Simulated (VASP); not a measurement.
# H2CO with PBEsol: from relaxation to properties, part 2 of 9

Wanted: the relaxed cell of H2CO and its properties. The start is a computed cell from the Materials Project.

VASP 6.6.1; PBEsol; plane waves and PAW (H, C, O).

So far: Starting point; Relaxing cell and atoms (PBEsol).

**2. Relaxing cell and atoms (PBEsol) (continued)**

OUTCAR, selected parts (step 2):

```text
ion  position               nearest neighbor table
   1  0.734  0.449  0.242-  18 1.09
   2  0.449  0.242  0.734-  14 1.09
   3  0.242  0.734  0.449-  15 1.09
   4  0.234  0.742  0.949-  16 1.09
   5  0.742  0.949  0.234-  17 1.09
   6  0.949  0.234  0.742-  13 1.09
   7  0.806  0.643  0.523-  18 1.11
   8  0.643  0.523  0.806-  14 1.11
   9  0.143  0.306  0.023-  13 1.11
  10  0.306  0.023  0.143-  16 1.11
  11  0.023  0.143  0.306-  17 1.11
  12  0.523  0.806  0.643-  15 1.11
  13  0.011  0.173  0.892-   6 1.09   9 1.11  23 1.43  24 1.43
  14  0.511  0.392  0.673-   2 1.09   8 1.11  21 1.43  20 1.43
  15  0.392  0.673  0.511-   3 1.09  12 1.11  19 1.43  21 1.43
  16  0.173  0.892  0.011-   4 1.09  10 1.11  24 1.43  22 1.43
  17  0.892  0.011  0.173-   5 1.09  11 1.11  22 1.43  23 1.43
  18  0.673  0.511  0.392-   1 1.09   7 1.11  20 1.43  19 1.43
  19  0.484  0.604  0.320-  15 1.43  18 1.43
  20  0.604  0.320  0.484-  18 1.43  14 1.43
  21  0.320  0.484  0.604-  14 1.43  15 1.43
  22  0.984  0.820  0.104-  17 1.43  16 1.43
  23  0.820  0.104  0.984-  13 1.43  17 1.43
  24  0.104  0.984  0.820-  16 1.43  13 1.43

  LATTYP: Found a trigonal (rhomboedric) cell.
 ALAT       =     6.1676162915
 COS(alpha) =    -0.1906602133

 Subroutine GETGRP returns: Found  6 space group operations
 (whereof  3 operations were pure point group operations)

The static configuration has the point symmetry C_3 .
 The point group associated with its full space group is C_3v.

 Found     13 irreducible k-points:

   k-points           NKPTS =     13   k-points in BZ     NKDIM =     13   number of bands    NBANDS=     60

   dimension x,y,z NGX =    48 NGY =   48 NGZ =   48
   dimension x,y,z NGXF=    96 NGYF=   96 NGZF=   96

   ENCUT  =  520.0 eV  38.22 Ry    6.18 a.u.  11.47 11.47 11.47*2*pi/ulx,y,z

   NELECT =      72.0000    total number of electrons

 k-points in reciprocal lattice and weights: Automatic mesh
   0.00000000  0.00000000  0.00000000       0.016
   0.25000000 -0.00000000  0.00000000       0.094
   0.50000000 -0.00000000  0.00000000       0.047
   0.25000000  0.25000000  0.00000000       0.094
   0.50000000  0.25000000  0.00000000       0.188
  -0.25000000  0.25000000  0.00000000       0.094
   0.50000000  0.50000000  0.00000000       0.047
   0.25000000  0.25000000  0.25000000       0.031
   0.50000000  0.25000000  0.25000000       0.094
  -0.25000000  0.25000000  0.25000000       0.094
   0.50000000  0.50000000  0.25000000       0.094
  -0.25000000  0.50000000  0.25000000       0.094
   0.50000000  0.50000000  0.50000000       0.016

 average (electrostatic) potential at core
       1 -36.5630       2 -36.5630       3 -36.5630       4 -36.5630       5 -36.5630
       6 -36.5630       7 -36.3608       8 -36.3608       9 -36.3608      10 -36.3608
      11 -36.3608      12 -36.3608      13 -55.7505      14 -55.7505      15 -55.7505
      16 -55.7505      17 -55.7505      18 -55.7505      19 -75.8301      20 -75.8301
      21 -75.8301      22 -75.8301      23 -75.8301      24 -75.8301

 E-fermi :  -0.5568

 k-point     1 :       0.0000    0.0000    0.0000
  band No.  band energies     occupation
    ...
     32      -1.9473      2.00000
     33      -1.9473      2.00000
     34      -1.6170      2.00000
     35      -1.6170      2.00000
     36      -0.7733      2.00000
     37       5.5401      0.00000
     38       5.8944      0.00000
     39       5.8944      0.00000
     40       6.3026      0.00000
     41       6.3026      0.00000
    ...

 k-point     2 :       0.2500   -0.0000    0.0000
  band No.  band energies     occupation
    ...
     32      -1.9206      2.00000
     33      -1.9036      2.00000
     34      -1.6816      2.00000
     35      -1.6566      2.00000
     36      -1.0108      2.00000
     37       5.5290      0.00000
     38       5.8336      0.00000
     39       5.8522      0.00000
     40       5.9655      0.00000
     41       6.7011      0.00000
    ...

 k-point     3 :       0.5000   -0.0000    0.0000
  band No.  band energies     occupation
    ...
     32      -1.8342      2.00000
     33      -1.7752      2.00000
     34      -1.7752      2.00000
     35      -1.5297      2.00000
     36      -1.5297      2.00000
     37       5.6813      0.00000
     38       5.6813      0.00000
     39       5.7950      0.00000
     40       5.7950      0.00000
     41       7.2516      0.00000
    ...

  Total       -0.0194714     -0.0194714      0.0058612      0.0000000      0.0000000      0.0000000
  in kB       -0.1529806     -0.1529806      0.0460494      0.0000000      0.0000000      0.0000000
  external PRESSURE =      -0.0866373 kB  Pullay stress =       0.0000000 kB

  energy-cutoff  :      520.00
  volume of cell :      203.93
      direct lattice vectors                 reciprocal lattice vectors
     4.667282467  2.694656789  2.702416903     0.107128721  0.061850796  0.123346377
    -4.667282467  2.694656789  2.702416903    -0.107128721  0.061850796  0.123346377
     0.000000000 -5.389313578  2.702416903     0.000000000 -0.123701592  0.123346377

 POSITION                                       TOTAL-FORCE (eV/Angst)
 -----------------------------------------------------------------------------------
      1.36082      1.91621      3.84198         0.003908     -0.003069      0.002490
      0.97908     -2.13661      3.84198        -0.004612     -0.001850      0.002490
     -2.33990      0.22040      3.84198         0.000703      0.004919      0.002490
     -2.32738     -2.47426      5.19319        -0.000703      0.004919      0.002490
     -0.97908      3.25270      5.19319         0.004612     -0.001850      0.002490
      3.30646     -0.77845      5.19319        -0.003908     -0.003069      0.002490
      0.76815      1.08676      5.36655         0.004082     -0.003413      0.000179
      0.55709     -1.20862      5.36655        -0.004996     -0.001828      0.000179
     -0.76815      1.08676      1.31293        -0.004082     -0.003413      0.000179
      1.32523      0.12186      1.31293        -0.000915      0.005241      0.000179
     -0.55709     -1.20862      1.31293         0.004996     -0.001828      0.000179
     -1.32523      0.12186      5.36655         0.000915      0.005241      0.000179
     -0.77046     -4.30475      2.90166        -0.006035      0.001926     -0.000721
      0.55403     -1.20952      4.25287        -0.001350     -0.006189     -0.000721
     -1.32449      0.12495      4.25287        -0.004685      0.004263     -0.000721
     -3.34279      2.81961      2.90166         0.004685      0.004263     -0.000721
      4.11325      1.48514      2.90166         0.001350     -0.006189     -0.000721
      0.77046      1.08457      4.25287         0.006035      0.001926     -0.000721
     -0.56089      1.22399      3.78273        -0.007843     -0.002338     -0.001948
      1.34045     -0.12625      3.78273         0.001897      0.007961     -0.001948
     -0.77956     -1.09774      3.78273         0.005946     -0.005623     -0.001948
      0.77956      4.29157      5.13393        -0.005946     -0.005623     -0.001948
      3.32683     -2.82091      5.13393        -0.001897      0.007961     -0.001948
     -4.10639     -1.47067      5.13393         0.007843     -0.002338     -0.001948
 -----------------------------------------------------------------------------------
    total drift:                               -0.000000      0.000001      0.000592

  FREE ENERGIE OF THE ION-ELECTRON SYSTEM (eV)
  ---------------------------------------------------
  free  energy   TOTEN  =      -140.4313796080 eV

  energy  without entropy=     -140.4313796079  energy(sigma->0) =     -140.43137961

 reached required accuracy - stopping structural energy minimisation

 total charge
# of ion       s       p       d       tot
------------------------------------------
    1        0.641   0.045   0.000   0.686
    2        0.641   0.045   0.000   0.686
    3        0.641   0.045   0.000   0.686
    4        0.641   0.045   0.000   0.686
    5        0.641   0.045   0.000   0.686
    6        0.641   0.045   0.000   0.686
    7        0.633   0.043   0.000   0.677
    8        0.633   0.043   0.000   0.677
    9        0.633   0.043   0.000   0.677
   10        0.633   0.043   0.000   0.677
   11        0.633   0.043   0.000   0.677
   12        0.633   0.043   0.000   0.677
   13        0.831   1.677   0.000   2.508
   14        0.831   1.677   0.000   2.508
   15        0.831   1.677   0.000   2.508
   16        0.831   1.677   0.000   2.508
   17        0.831   1.677   0.000   2.508
   18        0.831   1.677   0.000   2.508
   19        1.557   3.560   0.000   5.117
   20        1.557   3.560   0.000   5.117
   21        1.557   3.560   0.000   5.117
   22        1.557   3.560   0.000   5.117
   23        1.557   3.560   0.000   5.117
   24        1.557   3.560   0.000   5.117
--------------------------------------------------
tot         21.977  31.952   0.000  53.929

[... 3 further parts left out ...]
```

CONTCAR:

```
H2CO
   1.00000000000000
     4.6672824672335107    2.6946567888799544    2.7024169027413230
    -4.6672824672335107    2.6946567888799544    2.7024169027413230
     0.0000000000000000   -5.3893135777599088    2.7024169027413230
  H               C               O
    12     6     6
Direct
     0.7381962261636618    0.4466305313125913    0.2368557558795422
     0.4466305313125907    0.2368557558795424    0.7381962261636622
     0.2368557558795427    0.7381962261636617    0.4466305313125909
     0.2381962261636616    0.7368557558795430    0.9466305313125910
     0.7368557558795422    0.9466305313125911    0.2381962261636621
     0.9466305313125912    0.2381962261636617    0.7368557558795423
     0.8114526817101424    0.6468711403177212    0.5275113833288471
     0.6468711403177220    0.5275113833288470    0.8114526817101420
     0.1468711403177216    0.3114526817101421    0.0275113833288472
     0.3114526817101426    0.0275113833288468    0.1468711403177217
     0.0275113833288470    0.1468711403177220    0.3114526817101420
     0.5275113833288468    0.8114526817101426    0.6468711403177219
     0.0091184385069696    0.1741950920800685    0.8904130547489923
     0.5091184385069696    0.3904130547489923    0.6741950920800691
     0.3904130547489928    0.6741950920800683    0.5091184385069696
     0.1741950920800682    0.8904130547489927    0.0091184385069693
     0.8904130547489926    0.0091184385069691    0.1741950920800688
     0.6741950920800684    0.5091184385069703    0.3904130547489922
     0.4822027244177513    0.6023781153484475    0.3151758561852688
     0.6023781153484474    0.3151758561852694    0.4822027244177512
     0.3151758561852693    0.4822027244177509    0.6023781153484479
     0.9822027244177510    0.8151758561852691    0.1023781153484410
     0.8151758561852694    0.1023781153484404    0.9822027244177509
     0.1023781153484408    0.9822027244177511    0.8151758561852691
```

The gap is read on the k-mesh alone, so it is an upper bound where the band edges lie off the mesh. The bonds form molecules, held to each other by dispersion, which PBEsol lacks, so the spacing between them is unreliable. The PAW data sets were made with PBE, which is usual practice but a small mismatch for other functionals. The run keeps the 6 symmetry operations of its start, so it cannot find a distortion of lower symmetry.

Step by step (22 of 45):

| step | energy less that of the first step (eV) | largest force (eV/Å) | pressure (GPa) | volume (Å³) |
| --- | --- | --- | --- | --- |
| 1 | 0.0000 | 0.5183 | -1.26 | 219.72 |
| 3 | -0.0247 | 0.0863 | -0.55 | 218.97 |
| 5 | -0.0270 | 0.0719 | -0.12 | 218.39 |
| 7 | -0.0288 | 0.1179 | -0.09 | 217.74 |
| 9 | -0.0324 | 0.0517 | -0.31 | 216.56 |
| 11 | -0.0327 | 0.0751 | -0.37 | 216.14 |
| 14 | -0.0378 | 0.1229 | 0.06 | 211.14 |
| 16 | -0.0409 | 0.0721 | -0.03 | 211.77 |
| 18 | -0.0422 | 0.1731 | 0.03 | 210.55 |
| 20 | -0.0457 | 0.0928 | -0.01 | 209.32 |
| 22 | -0.0469 | 0.0669 | -0.04 | 207.99 |
| 24 | -0.0473 | 0.0268 | -0.06 | 207.79 |
| 26 | -0.0477 | 0.0233 | -0.08 | 207.57 |
| 28 | -0.0480 | 0.0607 | -0.13 | 207.19 |
| 30 | -0.0486 | 0.0578 | -0.07 | 206.80 |
| 32 | -0.0492 | 0.1131 | 0.15 | 205.22 |
| 35 | -0.0506 | 0.0478 | 0.14 | 204.98 |
| 37 | -0.0509 | 0.0638 | 0.19 | 204.43 |
| 39 | -0.0514 | 0.0305 | 0.06 | 204.15 |
| 41 | -0.0515 | 0.0160 | -0.01 | 204.10 |
| 43 | -0.0516 | 0.0122 | -0.04 | 204.05 |
| 45 | -0.0517 | 0.0084 | -0.01 | 203.93 |

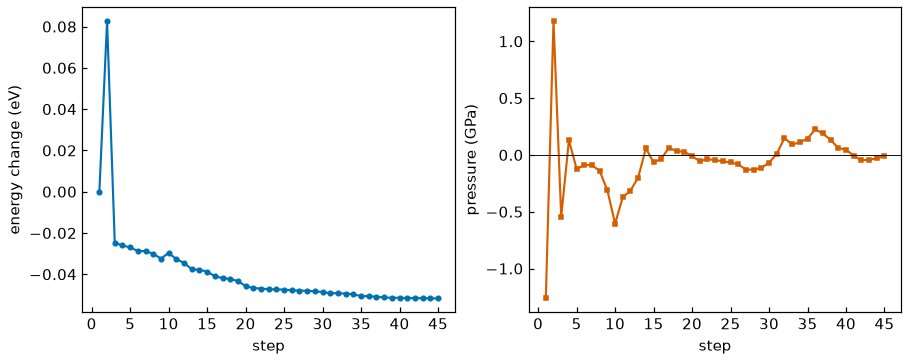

Energy and pressure along the relaxation.

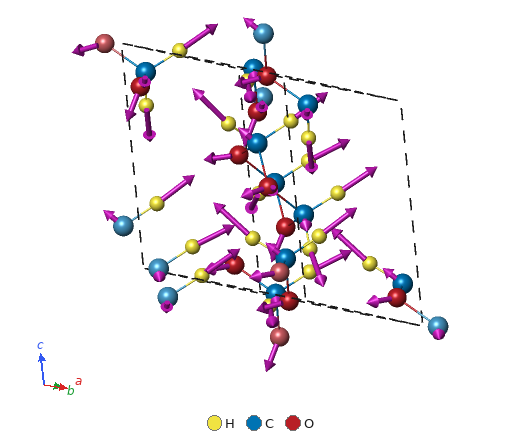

Displacements in the relaxation, exaggerated, measured against the changing cell; the longest in the cell stands for 0.05 Å. Some periodic images of atoms are drawn too.

| conventional cell, symmetrised | before | after | change |
| --- | --- | --- | --- |
| a (Å) | 9.518 | 9.335 | -1.9 % |
| b (Å) | 9.518 | 9.335 | -1.9 % |
| c (Å) | 8.403 | 8.107 | -3.5 % |
| volume (Å³/atom) | 9.16 | 8.50 | -7.2 % |

The atoms that moved most (Å, as changes of fractional coordinates times the final cell):

| atom | dx | dy | dz | length |
| --- | --- | --- | --- | --- |
| H4 | 0.043 | 0.012 | -0.011 | 0.046 |
| H3 | -0.043 | 0.012 | -0.011 | 0.046 |
| H6 | -0.032 | 0.031 | -0.011 | 0.046 |
| H1 | 0.032 | 0.031 | -0.011 | 0.046 |
| H5 | -0.011 | -0.043 | -0.011 | 0.046 |
| H2 | 0.011 | -0.043 | -0.011 | 0.046 |
| H7 | 0.004 | -0.001 | 0.040 | 0.040 |
| H9 | -0.004 | -0.001 | 0.040 | 0.040 |

The relaxed structure:

```xyz
24
Lattice="4.6673 2.6947 2.7024 -4.6673 2.6947 2.7024 0.0000 -5.3893 2.7024" Properties=species:S:1:pos:R:3 pbc="T T T"
H     1.3608    1.9162    3.8420
H     0.9791   -2.1366    3.8420
H    -2.3399    0.2204    3.8420
H    -2.3274   -2.4743    5.1932
H    -0.9791    3.2527    5.1932
H     3.3065   -0.7784    5.1932
H     0.7681    1.0868    5.3666
H     0.5571   -1.2086    5.3666
H    -0.7681    1.0868    1.3129
H     1.3252    0.1219    1.3129
H    -0.5571   -1.2086    1.3129
H    -1.3252    0.1219    5.3666
C    -0.7705   -4.3047    2.9017
C     0.5540   -1.2095    4.2529
C    -1.3245    0.1250    4.2529
C    -3.3428    2.8196    2.9017
C     4.1133    1.4851    2.9017
C     0.7705    1.0846    4.2529
O    -0.5609    1.2240    3.7827
O     1.3405   -0.1262    3.7827
O    -0.7796   -1.0977    3.7827
O     0.7796    4.2916    5.1339
O     3.3268   -2.8209    5.1339
O    -4.1064   -1.4707    5.1339
```

Numbers from this step:

* electrons: 72
* bands: 60
* irreducible k-points: 13
* symmetry operations: 6
* free energy (TOTEN): -140.4314 eV
* Fermi energy: -0.5568 eV
* pressure: -0.008664 GPa
* metallic: no
* valence top at k: 0, 0, 0
* conduction bottom at k: 0.5, 0.25, 0.25
* least direct gap at k: 0.5, 0.25, 0.25
* SCF cycles over all ionic steps: 276
* gap on the k-mesh: 6.079 eV
* least direct gap on the k-mesh: 6.103 eV

It ends with a largest force of 0.008 eV/Å and a pressure of -0.01 GPa.

Wall times in the study that this comes from, which may hold more runs than are used here (VASP, PBEsol, H2CO, 24 atoms, cutoff 520 eV), all on 8 MPI ranks of Intel Xeon Platinum 8259CL at 2.50GHz (Skylake/Cascade Lake), shared host:

| run | k-mesh | runs | wall time |
| --- | --- | --- | --- |
| cell relaxation | 4×4×4 | 2 | 43 s to 14 min each |
| SCF | 4×4×4 | 8 | 41 to 48 s each |
| SCF and bands | 4×4×4 | 1 | 4.6 min |
| SCF and DOS | 6×6×6 | 1 | 1.9 min |
| dielectric response | 6×6×6 | 1 | 20 min |

[end of part 2 of 9]

[Lines on the potential files, build, host, timing and source positions are cut from VASP's logs without a mark.]

[Logs are printed without paths, hosts, clocks, repeated set-up lines and the standing remarks that a program may print on its own settings, such as how far it seeks lower states.]

[Hosts, paths, dates, database ids (printed as entryN), source tags and the programs' standing remarks are cut or masked in the printed files.]

[A measured line is paired with the nearest computed mode of its activity, which favours agreement.]

[In band tables of VASP the shares of atoms and orbitals are scaled to a sum of 1 inside the atoms' spheres.]
